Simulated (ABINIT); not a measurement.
Two runs on ZnSe (Stilleite).

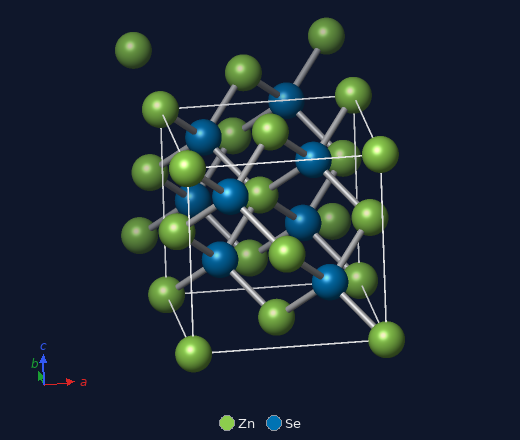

The structure (zinc green, selenium blue). Bonds to atoms that aren't drawn are left out. 1×2×1 conventional cells are drawn. Some periodic images of atoms are drawn too.

It takes space group F-43m (No. 216, cubic). Conventional cell: a = 5.668 Å, b = 5.668 Å, c = 5.668 Å, α = 90.00°, β = 90.00°, γ = 90.00°. Zn has 4 Se at 2.45 Å nearest. Se has 4 Zn at 2.45 Å nearest. Farther neighbours and most contacts between anions are not listed.

```
Zn Se
1.0
     0.00000    2.83380    2.83380
     2.83380    0.00000    2.83380
     2.83380    2.83380    0.00000
Zn Se
1 1
Cartesian
  0.0000 0.0000 0.0000
  1.4169 1.4169 1.4169
```

The cell and positions come from the Crystallography Open Database and are kept as given unless a step says otherwise.

The first (ABINIT, G0W0 on LDA, norm-conserving files, 4×4×4 mesh, 159 bands, screening to 179.6 eV, Godby-Needs plasmon pole) moved the gap on the mesh from 1.03 eV to 1.99 eV.

Question: What gap does the second give (ABINIT, evGW0 on LDA, norm-conserving files, 4×4×4 mesh, 159 bands, screening to 179.6 eV, Godby-Needs plasmon pole, carried to self-consistency)?

2.13 eV, that is +0.14 eV from the first. Updating the levels in G widens the gap a little.

The 4×4×4 mesh is coarse for this cell, which bears on the long-range parts of exchange and screening.

The many-body steps are scalar-relativistic: spin-orbit coupling is not in them.

Wall times in the study that this comes from, which may hold more runs than are used here (ABINIT, LDA, ZnSe, 2 atoms, cutoff 48 Ha), all on 4 MPI ranks of Arm Neoverse V1, shared host:

| run | k-mesh | bands | screening cutoff | frequencies | runs | wall time |
| --- | --- | --- | --- | --- | --- | --- |
| SCF | 6×6×6 | – | – | – | 1 | 26 s |
| states at fixed density | 4×4×4 | 167 | – | – | 1 | 2.8 min |
| screening | 4×4×4 | 159 | 6.6 Ha | plasmon pole | 1 | 89 s |
| G0W0 self-energy | 4×4×4 | 159 | 6.6 Ha | plasmon pole | 1 | 28 s |
| evGW0 self-energy, one cycle | 4×4×4 | 159 | 6.6 Ha | plasmon pole | 3 | 6.7 to 6.8 min each |

Each time is that of one step. Some steps read the files of earlier runs, which need not all be listed here.

[Paths, hosts, dates, memory and timing lines, banners, echoed tables and standing remarks are left out of the program output.]

[Logs are printed without paths, hosts, clocks, repeated set-up lines and the standing remarks that a program may print on its own settings, such as how far it seeks lower states.]

[Runs of the session that timed out or met a known fault of the program may be left out.]

[Hosts, paths, dates, database ids (printed as entryN), source tags and the programs' standing remarks are cut or masked in the printed files.]

[G0W0 gaps are taken among the corrected bands and points alone; a level outside them can change the order at an edge.]

[Where the unnamed code stands beside ABINIT at settings called matched, ABINIT's density can come from a denser mesh and the files from another edition; pairs whose starting gaps differed by over 0.03 eV were left out, so agreement reads better than it is.]
